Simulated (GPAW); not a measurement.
# Band structure of MgO₂

MgO₂ (space group R3̄m, No. 166); a = 3.210 Å and c = 10.482 Å. The bands below were taken from an LDA calculation by GPAW (a plane-wave cutoff of 600 eV). Dots are the computed points. Zero is the top of the valence band.

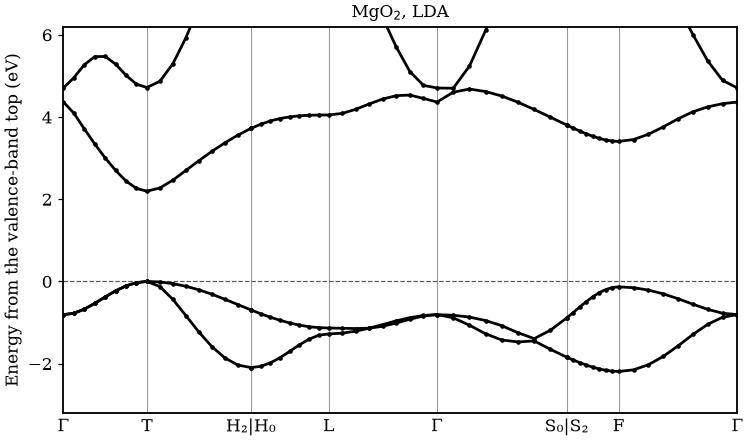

**Where on the path is the highest filled state?** At T.

**Where does the lowest empty state lie?** At T.

**Is the gap on this path direct, and how large is it?** Direct, 2.20 eV.

LDA as a rule gives too small a gap, so the measured one is probably larger. The run says nothing on whether this crystal structure is the stable one.

Measured cost of this study's runs, whether or not they are used above (GPAW, LDA, MgO2, 3 atoms, cutoff 600 eV), all on 4 MPI ranks of Arm Neoverse V2, shared host:

| run | k-mesh | wall time |
| --- | --- | --- |
| SCF | 8×8×8 | 9.2 s |
| bands | – | 7.6 s |

Each time is that of one step. Some steps read the files of earlier runs, which need not all be listed here.
